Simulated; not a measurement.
# Preparing GaP (F-43m) as a host crystal, part 2 of 2

Aim: the runs on the perfect crystal GaP (F-43m) that a defect calculation needs first.

Plane-wave PAW DFT, PBEsol; relaxation of the host's cell and atoms; PAW set soft_1 (the session's first sound run).

So far. Step 3 (Dielectric tensors of the host): The electronic dielectric tensor is isotropic, 10.63. The static dielectric tensor is isotropic, 12.62.

### 5. Defect free supercell at the zone centre

Level of this step: plane-wave PAW DFT, PBEsol; single point of the defect-free host, a test of the k-point sampling; PAW set soft_1.

System of this step: GaP (F-43m). The cell holds 250 atoms: 125 Ga and 125 P. Its edges and angles: a = 19.229 Å, b = 19.229 Å, c = 19.229 Å, α = 60.0°, β = 60.0°, γ = 60.0°.

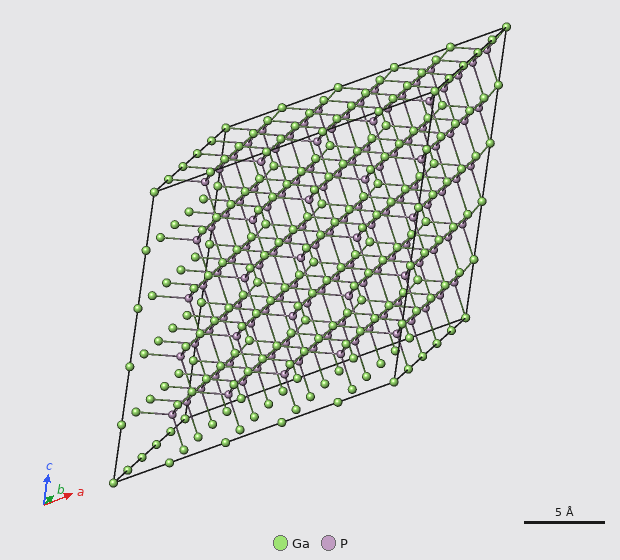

The cell of this step (gallium green, phosphorus pink). Bonds to atoms that aren't drawn are left out. Some periodic images of atoms are drawn too.

pristine.sampling_gamma/input.yaml

```yaml
crystal:
  lattice:
    - [0.0, 13.5972163073, 13.5972163073]
    - [13.5972163073, 0.0, 13.5972163073]
    - [13.5972163073, 13.5972163073, 0.0]
  atoms:
    - { symbol: Ga, position: [0.0, 0.0, 0.0] }
    - { symbol: P, position: [0.15, 0.15, 0.15] }
    - { symbol: Ga, position: [0.0, 0.0, 0.2] }
    - { symbol: P, position: [0.15, 0.15, 0.35] }
    - { symbol: Ga, position: [0.0, 0.0, 0.4] }
    - { symbol: P, position: [0.15, 0.15, 0.55] }
    - { symbol: Ga, position: [0.0, 0.0, 0.6] }
    - { symbol: P, position: [0.15, 0.15, 0.75] }
    - { symbol: Ga, position: [0.0, 0.0, 0.8] }
    - { symbol: P, position: [0.15, 0.15, 0.95] }
    - { symbol: Ga, position: [0.0, 0.2, 0.0] }
    - { symbol: P, position: [0.15, 0.35, 0.15] }
    - { symbol: Ga, position: [0.0, 0.2, 0.2] }
    - { symbol: P, position: [0.15, 0.35, 0.35] }
    - { symbol: Ga, position: [0.0, 0.2, 0.4] }
    - { symbol: P, position: [0.15, 0.35, 0.55] }
    - { symbol: Ga, position: [0.0, 0.2, 0.6] }
    - { symbol: P, position: [0.15, 0.35, 0.75] }
    - { symbol: Ga, position: [0.0, 0.2, 0.8] }
    - { symbol: P, position: [0.15, 0.35, 0.95] }
    - { symbol: Ga, position: [0.0, 0.4, 0.0] }
    - { symbol: P, position: [0.15, 0.55, 0.15] }
    - { symbol: Ga, position: [0.0, 0.4, 0.2] }
    - { symbol: P, position: [0.15, 0.55, 0.35] }
    - { symbol: Ga, position: [0.0, 0.4, 0.4] }
    - { symbol: P, position: [0.15, 0.55, 0.55] }
    - { symbol: Ga, position: [0.0, 0.4, 0.6] }
    - { symbol: P, position: [0.15, 0.55, 0.75] }
    - { symbol: Ga, position: [0.0, 0.4, 0.8] }
    - { symbol: P, position: [0.15, 0.55, 0.95] }
[... 214 atom lines left out ...]
    - { symbol: Ga, position: [0.8, 0.8, 0.4] }
    - { symbol: P, position: [0.95, 0.95, 0.55] }
    - { symbol: Ga, position: [0.8, 0.8, 0.6] }
    - { symbol: P, position: [0.95, 0.95, 0.75] }
    - { symbol: Ga, position: [0.8, 0.8, 0.8] }
    - { symbol: P, position: [0.95, 0.95, 0.95] }
basis:
  ecutwfc: 420
  xc_grid: 2
hamiltonian:
  xc: pbesol
  pseudopotentials: { kind: paw, paw: { folder: soft_1 }, xc_functional: pbe }
kpoints:
  mp_grid: { grid: [1, 1, 1] }
scf:
  occupations: { method: fermi_dirac, width: 0.01 }
  max_iter: 100
  lower_state_search: "off"
checkpoint:
  write: "../pristine.sampling_gamma.run"
  compress: false
  write_wavefunctions: false
  write_every: 100000
```

Launch:

```bash
$ dft run input.yaml --threads 32 --pin off --max-ram 84787MiB --backend cuda --events-out ev --progress --plain --runs-dir out --max-vram 78GiB
```

Numbers of over 12 decimals in the logs are rounded to 6 here.

The program printed:

```text
[...]
GPU FFT provider: cuFFT
GPU libraries: cuBLAS 13.8.1, cuFFT 12.4.0, cuSOLVER 12.3.2
[...]
Crystal: 250 atoms, lattice volume = 5027.823 Å³
Basis set: ecut = 420 eV, 98213 PW (Γ), exchange–correlation on 270×270×270 points (8 copies of the dense FFT grid, shifted against one another)
Bands: 1375, of which v1, the nominal top of the filled ones, is band 1125 counted from 1 (1124 counted from 0)
Symmetry: 3000 space group operations
[...]
k-points: 1
[...]
GPU buffer pool allocated for 2460375 grid points (all kernels)
[...]
SCF iter   1: F=—  HF=-560522.447144 eV  |Δ(HF+E_count)|=         —  Δρ=4.55e-2  dr2=8.16e1  Hψ=5337
[...]
SCF iter   5: F=—  HF=-560501.498229 eV  |Δ(HF+E_count)|=   4.02e-2  Δρ=8.75e-4  dr2=3.93e-2  Hψ=2274
automatic band count: iteration 5 solves 1304 bands in place of 1375: the levels show a gap, and the empty bands left out lie too high to hold charge; the band table lists the bands solved (type scf.n_extra_bands for more)
SCF iter   6: F=—  HF=-560501.524654 eV  |Δ(HF+E_count)|=   2.64e-2  Δρ=9.32e-5  dr2=4.43e-4  Hψ=2280
[...]
SCF iter   9: F=-560501.531083 eV  HF=-560501.531083 eV  |Δ(HF+E_count)|=   9.64e-7  Δρ=7.52e-7  dr2=3.02e-8  Hψ=3558
SCF 1 converged in 9 iterations: F = -560501.531083 eV  dr2 = 3.02e-8
[...]
SCF converged after 9 iterations
Free energy (F): -560501.531083 eV
[...]
Internal energy: -560501.531083 eV  (E = F + TS)
E sigma→0 (E₀):  -560501.531083 eV
Fermi energy:    7.806460 eV
[...]
```

It took 3 s on 1 × NVIDIA GB200 with 32 threads of Arm Neoverse V2, shared host; peak memory 1.6 GiB.

### 6. Defect free supercell at the quarter point

The supercell is run at one point off the zone centre, to see how far that sampling misses the dense mesh.

pristine.sampling_quarter/input.yaml, as its differences from pristine.sampling_gamma/input.yaml of step 5:

```diff
@@ -50,3 +50,3 @@
 kpoints:
-  mp_grid: { grid: [1, 1, 1] }
+  mp_grid: { grid: [1, 1, 1], shift: [0.25, 0.25, 0.25] }
 scf:
@@ -56,3 +56,3 @@
 checkpoint:
-  write: "../pristine.sampling_gamma.run"
+  write: "../pristine.sampling_quarter.run"
   compress: false
```

The program printed:

```text
[...]
GPU FFT provider: cuFFT
GPU libraries: cuBLAS 13.8.1, cuFFT 12.4.0, cuSOLVER 12.3.2
[...]
Crystal: 250 atoms, lattice volume = 5027.823 Å³
Basis set: ecut = 420 eV, 98213 PW (Γ), exchange–correlation on 270×270×270 points (8 copies of the dense FFT grid, shifted against one another)
Bands: 1375, of which v1, the nominal top of the filled ones, is band 1125 counted from 1 (1124 counted from 0)
Symmetry: 750 space group operations
k-points: 1
[...]
GPU buffer pool allocated for 2460375 grid points (all kernels)
[...]
GPU projectors: on the FFT box's points about the atoms, with room for 1931875 of them (8 bands a pass); [...]
[...]
SCF iter   1: F=—  HF=-560524.943396 eV  |Δ(HF+E_count)|=         —  Δρ=4.51e-2  dr2=7.96e1  Hψ=5942
[...]
SCF iter   9: F=-560504.708746 eV  HF=-560504.708746 eV  |Δ(HF+E_count)|=   7.70e-7  Δρ=7.25e-7  dr2=3.10e-8  Hψ=3558
SCF 1 converged in 9 iterations: F = -560504.708746 eV  dr2 = 3.10e-8
[...]
SCF converged after 9 iterations
Free energy (F): -560504.708746 eV
[...]
Internal energy: -560504.708746 eV  (E = F + TS)
E sigma→0 (E₀):  -560504.708746 eV
Fermi energy:    7.820715 eV
[...]
```

The job ended after 4.2 s (1 × NVIDIA GB200 with 32 threads; peak memory 1.9 GiB).

### 7. Summary of results

```yaml
primitive_cell_vectors_lengths: 3.846, 3.846, 3.846 Å
electronic_dielectric_constant: 10.63
static_dielectric_constant: 12.62
gap_on_the_k_mesh_of_the_response_run_pbesol: 1.50 eV
energy_an_atom_at_the_zone_centre_alone_less_that_on_the_dense_mesh: 0.024 eV
energy_an_atom_at_one_point_at_less_that_on_the_dense_mesh: 0.011 eV
```

In words: Step 2: The cell shrank by 0.7 % in volume. The k-mesh can miss the band edges, so this gap is an upper bound at this level. All at zero temperature.

[Logs are printed without paths, hosts, clocks, repeated set-up lines and the standing remarks that a program may print on its own settings, such as how far it seeks lower states.]

[Hosts, paths, dates, database ids (printed as entryN), source tags and the programs' standing remarks are cut or masked in the printed files.]

[Runs of the host that timed out are not shown.]

[For some hosts the program warned that the k-mesh of the response run may be too coarse for force constants and the static dielectric constant; such warnings are not always shown.]

[The program warned that the k-mesh of a response run behind this text may be too coarse: force constants, and the static dielectric constant and all else formed from them, are not shown converged.]
